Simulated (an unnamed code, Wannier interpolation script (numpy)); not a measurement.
# Strain and the Hall conductivities of Ag

Aim: follow the Hall conductivities of Ag as the cell is strained.

Program: the unnamed code. Level of theory: PBEsol, plane waves, spinors with spin–orbit coupling; Wannier interpolation. Results are calculated unless marked as measured.

## 1. The structure

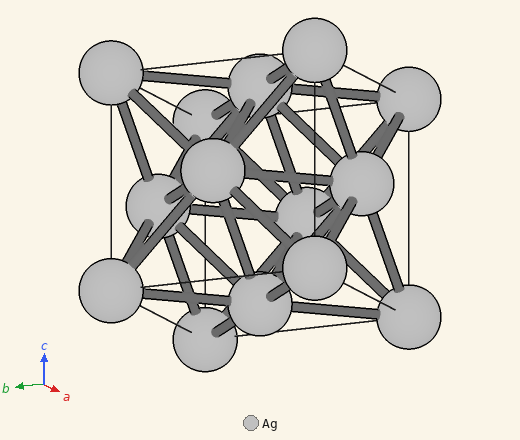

The starting structure, seen from a free direction (silver light grey). This picture shows the conventional cell, with its axes. Some periodic images of atoms are drawn too.

The cell is taken from the Crystallography Open Database. 

## 2. SCF on spinors, the unnamed code

Without spin–orbit coupling the spin Hall conductivity of a non-magnetic crystal vanishes, so the run uses two-component states. It also sets the energy scale for the windows of the Wannier step. A path through the zone is solved too, as a test for the model.

File input.yaml:

```yaml
crystal:
  lattice:
    - [0.0, 2.04275, 2.04275]
    - [2.04275, 0.0, 2.04275]
    - [2.04275, 2.04275, 0.0]
  atoms:
    - { symbol: Ag, position: [0.0, 0.0, 0.0] }
kpoints:
  mp_grid: { grid: [9, 9, 9] }
  band_path:
    path:
      - [0.0, 0.0, 0.0]
      - [0.5, 0.0, 0.5]
      - [0.625, 0.25, 0.625]
      - [0.375, 0.375, 0.75]
      - [0.0, 0.0, 0.0]
      - [0.5, 0.5, 0.5]
    npoints: 15
scf:
  occupations: { method: fermi_dirac, width: 0.05 }
  n_extra_bands: 9
  max_iter: 120
  lower_state_search: "off"
hamiltonian:
  xc: pbesol
  pseudopotentials: { kind: paw_fr, paw: { folder: soft_1 }, xc_functional: pbe }
magnetization:
  noncollinear: true
  spin_orbit: true
output:
  write_bands: true
  eigenvalues: true
checkpoint:
  write: ck
```

Started as:

```sh
dft run input.yaml --threads 4 --pin off --max-ram 9216MiB --backend cpu --events-out ev --progress --plain --runs-dir out
```

Numbers of over 12 decimals in the logs are rounded to 6 here.

The log of the run:

```text
scf.n_extra_bands = 9 over 19 filled bands (N_el = 19.0): the run solves 28 bands
Engine: dft, x86_64-unknown-linux-gnu
Pseudopotentials: kind: paw_fr
Pseudopotential: Ag, paw, valence charge 19, recommended cutoff 420 eV (normal), soft_1/Ag.paw
Functional definition: PBEsol
  exchange = pbesol_x
  correlation = pbesol_c
[...]
k-point 0: bands = [... 15 lower, 12.5218, 13.4194, 13.4194, 13.4194, 13.4194, 32.8982, 32.8982, 36.2011, ... 5 higher]
  k-point 1: bands = [... 15 lower, 12.5870, 13.3562, 13.3562, 13.4236, 13.4236, 32.7036, 32.7036, 34.2386, ... 5 higher]
  k-point 2: bands = [... 15 lower, 12.7338, 13.3554, 13.3554, 13.5654, 13.5654, 29.1946, 29.1946, 33.6459, ... 5 higher]
  k-point 34: bands = [... 15 lower, 13.4437, 14.3030, 14.3030, 21.0335, 21.0335, 23.8410, 23.8410, 24.6804, ... 5 higher]
[key lines of the parts left out:]
SCF converged after 6 iterations
Magnetization: |M| = 0.0000 μB,  M = (+0.0000, +0.0000, +0.0000) μB
Free energy (F): -7524.629899 eV
Fermi energy:    17.324239 eV
```

Elapsed: 1.1 s, on 4 threads of Intel Xeon 6975P-C (Granite Rapids), shared host; peak memory 0.4 GiB; 2.8 s of CPU time.

This step gave:

- Fermi energy: 17.32 eV

The run, held to time reversal, converged; its Fermi energy lies at 17.32 eV on this program's zero.

## 3. Wannier functions

Hall sums need up to millions of k-points, far too many to solve directly. Wannier functions carry the Hamiltonian from a coarse mesh to any point. States in the frozen window are kept exactly on the mesh, and the wide outer window gives the s and p orbitals states to project on.

Trial orbitals: Ag 5s, Ag 5p and Ag 4d (18 spinor functions). The windows are counted from the Fermi energy of the run before: outer to 37.6 eV above it, frozen to 3.0 eV.

input.yaml, the sections that differ from step 2:

```yaml
kpoints:
  mp_grid: { grid: [9, 9, 9] }
checkpoint:
  read: ck
output:
  wannier:
    kmesh: [6, 6, 6]
    projections:
      - { species: Ag, l: s, shell: 5 }
      - { species: Ag, l: p, shell: 5 }
      - { species: Ag, l: d, shell: 4 }
    seedname: w
    disentanglement: { window: [9.06, 54.88], frozen_window: [9.06, 20.32] }
# crystal, scf, hamiltonian, magnetization: as in step 2
```

The log of the run:

```text
Ag: the file doesn't list 5p, so it is added from the neutral free atom; the dataset's partial waves leave at most 1.5e-3 of an orbital's norm unspanned inside its sphere
[...]
Crystal: 1 atoms, lattice volume = 17.048 Å³
Basis set: ecut = 420 eV, 331 PW (Γ)
Bands: 28, of which v1, the nominal top of the filled ones, is band 19 counted from 1 (18 counted from 0)
[...]
k-point 0: bands = [... 15 lower, 12.5217, 13.4194, 13.4194, 13.4194, 13.4194, 32.8982, 32.8982, 36.2011, ... 5 higher]
  k-point 1: bands = [... 15 lower, 12.5870, 13.3562, 13.3562, 13.4236, 13.4236, 32.7036, 32.7036, 34.2386, ... 5 higher]
  k-point 2: bands = [... 15 lower, 12.7338, 13.3554, 13.3554, 13.5654, 13.5654, 29.1946, 29.1946, 33.6459, ... 5 higher]
  k-point 34: bands = [... 15 lower, 13.4437, 14.3030, 14.3030, 21.0335, 21.0335, 23.8410, 23.8410, 24.6804, ... 5 higher]
[key lines of the parts left out:]
SCF converged after 2 iterations
Magnetization: |M| = 0.0000 μB,  M = (+0.0000, +0.0000, +0.0000) μB
Free energy (F): -7524.629899 eV
Fermi energy:    17.324235 eV
```

The job ended after 3.7 s (4 threads; peak memory 0.63 GiB; 8.1 s of CPU time).

The run wrote the overlaps, projections and energies for the next step.

## 4. Sums over the zone

Now the model is summed over the zone. Several meshes show the convergence; the finer ones use the symmetry of the state to skip equivalent points.

A script picks the subspace from the projections, lowers the spread by a short descent, and takes spin and orbital operators from the orthonormalised projections. Pairs of states closer than 0.02 eV are damped in the spin and orbital sums (the key broadening serves the optics alone). Meshes are rounded to multiples of the Wannier mesh, and the results are averaged over the point group, which imposes its zeros and equalities. The tops of the windows are set anew from the energies on the Wannier mesh. 

File berry.in:

```
seed = w
model = projections
fermi_energy = 17.32424
temperature = 300
threads = 4
electrons = 11
meshes = 42 42 42  90 90 90  132 132 132
reduce_mesh = true
outer_window = 9.06 51.38
frozen_window = 9.06 20.32
subspace_iterations = 15
spread_steps = 150
start = atomic
broadening = 0.1
bands_file = bands.tsv
path = 0 0 0  0.5 0 0.5  0.625 0.25 0.625  0.375 0.375 0.75  0 0 0  0.5 0.5 0.5
check_window = 1.5
```

Started as:

```sh
python berry.py berry.in
```

The log of the run:

```text
Wannier interpolation of Berry-phase quantities

 bands 46, functions 18, k-points 216 (6 6 6), neighbours 8
 states in the outer window: 26 to 36; frozen: 10 to 12
 subspace: Omega_I = 13.6103 A^2 after 15 iterations; least singular value of the projections 8.57e-02; spread descent 15 steps; share on the trial orbitals 0.9927
 total spread 22.1136 A^2
   n      centre (A)                     spread (A^2)
   1    0.0000    0.0000    0.0000     1.6944
   2    0.0000    0.0000    0.0000     1.6944
   3    0.0000    0.0000    0.0000     2.0863
   4    0.0000    0.0000    0.0000     2.0863
   5    0.0000    0.0000    0.0000     2.0863
   6    0.0000    0.0000    0.0000     2.0863
[...]
sums are averaged over 96 operations of the point group (48 with time reversal)
 Fermi level of the model for 11 electrons at 300 K: 17.0701 eV (-254 meV from the typed one)

 bands on the path within 1.5 eV of the Fermi level: miss against the run's own, r.m.s. 36.3 meV, largest 83 meV (42 levels)
 model ready after 4 s

 anomalous Hall conductivity at the Fermi level (S/cm)
   mesh            T = 0: yz          zx          xy    |  T: yz          zx          xy       seconds   points summed
   42   42   42          0.0         0.0         0.0  |         0.0         0.0         0.0       7.8     74088
   90   90   90          0.0         0.0         0.0  |         0.0         0.0         0.0       2.8     25920
  132  132  132          0.0         0.0         0.0  |         0.0         0.0         0.0       7.6     70848
 mesh 42 42 42: spin Hall z:xy x:yz y:zx      58.7      58.7      58.7; orbital    -805.3    -805.3    -805.3; Nernst   0.000   0.000   0.000
 mesh 90 90 90: spin Hall z:xy x:yz y:zx      58.6      58.6      58.6; orbital    -805.4    -805.4    -805.4; Nernst   0.000   0.000   0.000
 mesh 132 132 132: spin Hall z:xy x:yz y:zx      58.7      58.7      58.7; orbital    -805.7    -805.7    -805.7; Nernst   0.000   0.000   0.000
 largest part removed by the averaging on the shifted mesh 42 42 42 (noise of model and mesh): ahc 0, shc 0, ohc 1

 at the Fermi level, T = 300 K: states below 11.000, density of states 0.268 /eV a cell
[...]
plasma energies xx yy zz (eV):    9.027    9.027    9.027
[...]
spin Hall conductivity ((hbar/e) S/cm); rows current, columns field
   x         0.0        0.0        0.0
             0.0        0.0       58.7
             0.0      -58.7        0.0
   y         0.0        0.0      -58.7
             0.0        0.0        0.0
            58.7        0.0        0.0
   z         0.0       58.7        0.0
           -58.7        0.0        0.0
             0.0        0.0        0.0
 orbital (atom-centred) Hall conductivity ((hbar/e) S/cm); rows current, columns field
   x         0.0        0.0        0.0
             0.0        0.0     -805.7
             0.0      805.7        0.0
   y         0.0        0.0      805.7
             0.0        0.0        0.0
          -805.7        0.0        0.0
   z         0.0     -805.7        0.0
           805.7        0.0        0.0
             0.0        0.0        0.0
[...]
done after 23 s
```

It took 23 s on 4 threads; peak memory 0.33 GiB.

The model's Fermi energy had to move by over 0.25 eV to hold the electrons, so its sums are not taken as properties.

Numbers from this step:

```yaml
least_singular_value_of_the_projections: 0.08574
miss_along_the_path_near_the_fermi_energy_r_m_s: 0.03632 eV
miss_along_the_path_near_the_fermi_energy_largest: 0.08308 eV
```

## 5. The state with spin–orbit coupling, the unnamed code

The cell is changed (axial strain +0.080, counted from the unstrained cell), and the chain is run anew.

The cell differs from the one that the last finished run ended in (a 2.889 → 2.955 Å, b 2.889 → 2.955 Å, c 2.889 → 2.780 Å, α 60.0 → 61.9°, β 60.0 → 61.9°, γ 60.0 → 56.1°).

input.yaml, the sections that differ from step 3:

```yaml
crystal:
  lattice:
    - [0.0, 1.9656371, 2.20617]
    - [1.9656371, 0.0, 2.20617]
    - [1.9656371, 1.9656371, 0.0]
  atoms:
    - { symbol: Ag, position: [0.0, 0.0, 0.0] }
kpoints:
  mp_grid: { grid: [9, 9, 9] }
  band_path:
    path:
      - [0.0, 0.0, 0.0]
      - [0.0, 0.5, 0.5]
      - [0.25, 0.75, 0.5]
      - [0.0, 0.5, 0.0]
      - [0.0, 0.0, 0.0]
      - [0.5, 0.5, 0.0]
    npoints: 15
output:
  write_bands: true
  eigenvalues: true
checkpoint:
  write: ck
# scf, hamiltonian, magnetization: as in step 3
```

Started as:

```sh
dft run input.yaml --threads 4 --pin off --max-ram 9216MiB --backend cpu --events-out ev --progress --plain --runs-dir out
```

The log of the run:

```text
[...]
Crystal: 1 atoms, lattice volume = 17.048 Å³
Basis set: ecut = 420 eV, 323 PW (Γ)
Bands: 28, of which v1, the nominal top of the filled ones, is band 19 counted from 1 (18 counted from 0)
Symmetry: 16 space group operations + 16 with time reversal
[...]
k-points: 75 of 729
Projection manifold: j_resolved (fully-relativistic pseudo-atomic orbitals)
[...]
k-point 0: bands = [... 15 lower, 12.7157, 13.0441, 13.0441, 13.7744, 13.7744, 33.0897, 33.0897, 35.4154, ... 5 higher]
  k-point 1: bands = [... 15 lower, 12.7509, 13.0656, 13.0656, 13.7038, 13.7038, 32.8336, 32.8336, 34.2596, ... 5 higher]
  k-point 2: bands = [... 15 lower, 12.8921, 13.2706, 13.2706, 13.6500, 13.6500, 29.2863, 29.2863, 33.4647, ... 5 higher]
  k-point 74: bands = [... 15 lower, 14.0196, 14.3793, 14.3793, 18.1842, 18.1842, 22.0286, 22.0286, 27.1936, ... 5 higher]
[key lines of the parts left out:]
SCF converged after 7 iterations
Magnetization: |M| = 0.0000 μB,  M = (+0.0000, +0.0000, +0.0000) μB
Free energy (F): -7524.594593 eV
Fermi energy:    17.355489 eV
```

Elapsed: 1.4 s, on 4 threads; peak memory 0.43 GiB; 4.3 s of CPU time.

Read from the output:

| Property | Result |
| --- | --- |
| Fermi energy | 17.36 eV |

The run, held to time reversal, converged; its Fermi energy lies at 17.36 eV on this program's zero.

## 6. The Wannier set

The Wannier step is made anew for this run.

Trial orbitals: Ag 5s, Ag 5p and Ag 4d (18 spinor functions). The windows are counted from the Fermi energy of the run before: outer to 37.6 eV above it, frozen to 3.0 eV.

input.yaml, the sections that differ from step 5:

```yaml
kpoints:
  mp_grid: { grid: [9, 9, 9] }
checkpoint:
  read: ck
output:
  wannier:
    kmesh: [6, 6, 6]
    projections:
      - { species: Ag, l: s, shell: 5 }
      - { species: Ag, l: p, shell: 5 }
      - { species: Ag, l: d, shell: 4 }
    seedname: w
    disentanglement: { window: [9.07, 54.91], frozen_window: [9.07, 20.36] }
# crystal, scf, hamiltonian, magnetization: as in step 5
```

The log of the run:

```text
[...]
Crystal: 1 atoms, lattice volume = 17.048 Å³
Basis set: ecut = 420 eV, 323 PW (Γ)
Bands: 28, of which v1, the nominal top of the filled ones, is band 19 counted from 1 (18 counted from 0)
Symmetry: 16 space group operations + 16 with time reversal
[...]
k-points: 75 of 729
Projection manifold: j_resolved (fully-relativistic pseudo-atomic orbitals)
[...]
k-point 0: bands = [... 15 lower, 12.7157, 13.0441, 13.0441, 13.7744, 13.7744, 33.0897, 33.0897, 35.4154, ... 5 higher]
  k-point 1: bands = [... 15 lower, 12.7509, 13.0656, 13.0656, 13.7038, 13.7038, 32.8336, 32.8336, 34.2596, ... 5 higher]
  k-point 2: bands = [... 15 lower, 12.8921, 13.2706, 13.2706, 13.6500, 13.6500, 29.2863, 29.2863, 33.4647, ... 5 higher]
  k-point 74: bands = [... 15 lower, 14.0196, 14.3793, 14.3793, 18.1842, 18.1842, 22.0286, 22.0286, 27.1936, ... 5 higher]
[key lines of the parts left out:]
SCF converged after 2 iterations
Magnetization: |M| = 0.0000 μB,  M = (+0.0000, +0.0000, +0.0000) μB
Free energy (F): -7524.594593 eV
Fermi energy:    17.355484 eV
```

Elapsed: 5.1 s, on 4 threads; peak memory 0.66 GiB; 12 s of CPU time.

The run wrote the overlaps, projections and energies for the next step.

## 7. Berry-phase sums

The script again builds its own model from the overlaps and sums it.

File berry.in:

```
seed = w
model = projections
fermi_energy = 17.35549
temperature = 300
threads = 4
electrons = 11
meshes = 36 36 36  72 72 72  108 108 108
reduce_mesh = true
outer_window = 9.07 53.01
frozen_window = 9.07 20.36
subspace_iterations = 15
spread_steps = 150
start = atomic
l_leaves_out = 2  # p shells of the metals
broadening = 0.05
bands_file = bands.tsv
path = 0 0 0  0 0.5 0.5  0.25 0.75 0.5  -0 0.5 -0  0 0 0  0.5 0.5 0
check_window = 1.5
```

Started as:

```sh
python berry.py berry.in
```

The log of the run:

```text
Wannier interpolation of Berry-phase quantities

 bands 46, functions 18, k-points 216 (6 6 6), neighbours 10
 states in the outer window: 30 to 36; frozen: 10 to 12
 subspace: Omega_I = 13.1594 A^2 after 15 iterations; least singular value of the projections 8.34e-02; spread descent 15 steps; share on the trial orbitals 0.9919
 total spread 21.4231 A^2
   n      centre (A)                     spread (A^2)
   1    0.0000    0.0000    0.0000     1.6671
   2    0.0000    0.0000    0.0000     1.6671
   3    0.0000    0.0000    0.0000     1.9050
   4    0.0000    0.0000    0.0000     1.9050
   5    0.0000    0.0000    0.0000     2.0131
   6    0.0000    0.0000    0.0000     2.0131
[...]
sums are averaged over 32 operations of the point group (16 with time reversal)
 Fermi level of the model for 11 electrons at 300 K: 17.0612 eV (-294 meV from the typed one)

 bands on the path within 1.5 eV of the Fermi level: miss against the run's own, r.m.s. 19.4 meV, largest 40 meV (60 levels)
 model ready after 5 s

 anomalous Hall conductivity at the Fermi level (S/cm)
   mesh            T = 0: yz          zx          xy    |  T: yz          zx          xy       seconds   points summed
   36   36   36          0.0         0.0         0.0  |         0.0         0.0         0.0       5.1     46656
   72   72   72          0.0         0.0         0.0  |         0.0         0.0         0.0       3.9     35208
  108  108  108          0.0         0.0         0.0  |         0.0         0.0         0.0      10.6    103680
 mesh 36 36 36: spin Hall z:xy x:yz y:zx      61.0      60.1      60.2; orbital    -147.1    -133.3    -141.9; Nernst   0.000   0.000   0.000
 mesh 72 72 72: spin Hall z:xy x:yz y:zx      60.9      60.1      60.2; orbital    -147.0    -133.1    -141.8; Nernst   0.000   0.000   0.000
 mesh 108 108 108: spin Hall z:xy x:yz y:zx      60.9      60.1      60.2; orbital    -147.2    -133.2    -141.9; Nernst   0.000   0.000   0.000
 largest part removed by the averaging on the shifted mesh 36 36 36 (noise of model and mesh): ahc 0, shc 0, ohc 2

 at the Fermi level, T = 300 K: states below 11.000, density of states 0.269 /eV a cell
[...]
plasma energies xx yy zz (eV):    8.975    8.975    8.975
[...]
spin Hall conductivity ((hbar/e) S/cm); rows current, columns field
   x         0.0        0.0        0.0
             0.0        0.0       60.1
             0.0      -60.2        0.0
   y         0.0        0.0      -60.1
             0.0        0.0        0.0
            60.2        0.0        0.0
   z         0.0       60.9        0.0
           -60.9        0.0        0.0
             0.0        0.0        0.0
 orbital (atom-centred) Hall conductivity ((hbar/e) S/cm); rows current, columns field
   x         0.0        0.0        0.0
             0.0        0.0     -133.2
             0.0      141.9        0.0
   y         0.0        0.0      133.2
             0.0        0.0        0.0
          -141.9        0.0        0.0
   z         0.0     -147.2        0.0
           147.2        0.0        0.0
             0.0        0.0        0.0
[...]
done after 25 s
```

Run time: 25 s. Hardware: 4 threads; peak memory 0.39 GiB; 89 s of CPU time.

The model's Fermi energy had to move by over 0.25 eV to hold the electrons, so its sums are not taken as properties.

Numbers from this step:

```
least singular value of the projections            : 0.08343
miss along the path near the Fermi energy, r.m.s.  : 0.01941 eV
miss along the path near the Fermi energy, largest : 0.04007 eV
```

## 8. Self-consistent run, the unnamed code

The cell is changed (volume strain -0.030, counted from the unstrained cell), and the chain is run anew.

The cell differs from the one that the last finished run ended in (a 2.955 → 2.860 Å, b 2.955 → 2.860 Å, c 2.780 → 2.860 Å, α 61.9 → 60.0°, β 61.9 → 60.0°, γ 56.1 → 60.0°).

input.yaml, the sections that differ from step 6:

```yaml
crystal:
  lattice:
    - [0.0, 2.02211475, 2.02211475]
    - [2.02211475, 0.0, 2.02211475]
    - [2.02211475, 2.02211475, 0.0]
  atoms:
    - { symbol: Ag, position: [0.0, 0.0, 0.0] }
kpoints:
  mp_grid: { grid: [9, 9, 9] }
  band_path:
    path:
      - [0.0, 0.0, 0.0]
      - [0.5, 0.0, 0.5]
      - [0.625, 0.25, 0.625]
      - [0.375, 0.375, 0.75]
      - [0.0, 0.0, 0.0]
      - [0.5, 0.5, 0.5]
    npoints: 15
output:
  write_bands: true
  eigenvalues: true
checkpoint:
  write: ck
# scf, hamiltonian, magnetization: as in step 6
```

Started as:

```sh
dft run input.yaml --threads 4 --pin off --max-ram 9216MiB --backend cpu --events-out ev --progress --plain --runs-dir out
```

The log of the run:

```text
[...]
Crystal: 1 atoms, lattice volume = 16.537 Å³
Basis set: ecut = 420 eV, 331 PW (Γ)
Bands: 28, of which v1, the nominal top of the filled ones, is band 19 counted from 1 (18 counted from 0)
Symmetry: 48 space group operations + 48 with time reversal
[...]
k-points: 35 of 729
Projection manifold: j_resolved (fully-relativistic pseudo-atomic orbitals)
[...]
k-point 0: bands = [... 15 lower, 13.1085, 14.0616, 14.0616, 14.0616, 14.0616, 33.6525, 33.6525, 37.1391, ... 5 higher]
  k-point 1: bands = [... 15 lower, 13.1775, 13.9956, 13.9956, 14.0638, 14.0638, 33.5394, 33.5394, 35.1234, ... 5 higher]
  k-point 2: bands = [... 15 lower, 13.3311, 13.9974, 13.9974, 14.2102, 14.2102, 30.1333, 30.1333, 34.4483, ... 5 higher]
  k-point 34: bands = [... 15 lower, 14.0840, 14.9966, 14.9966, 21.8339, 21.8339, 24.6837, 24.6837, 25.5842, ... 5 higher]
[key lines of the parts left out:]
SCF converged after 6 iterations
Magnetization: |M| = 0.0000 μB,  M = (+0.0000, +0.0000, +0.0000) μB
Free energy (F): -7524.633762 eV
Fermi energy:    18.000178 eV
```

Elapsed: 1 s, on 4 threads; peak memory 0.41 GiB; 2.8 s of CPU time.

Read from the output:

```
Fermi energy : 18.00 eV
```

The run, held to time reversal, converged; its Fermi energy lies at 18.00 eV on this program's zero.

[end of part 1 of 2]

[Logs and program files are shortened in this print: banners, set-up blocks, solver, clock and traceback lines can be left out without a mark of their own.]

[Logs are printed without paths, hosts, clocks, repeated set-up lines and the standing remarks that a program may print on its own settings, such as how far it seeks lower states.]

[Hosts, paths, dates, database ids (printed as entryN), source tags and the programs' standing remarks are cut or masked in the printed files.]

[Where a cell is said to come from a database of computed structures, the database is the Materials Project.]

[Lattice constants of own cells that a recipe calls measured were typed without a cited source.]
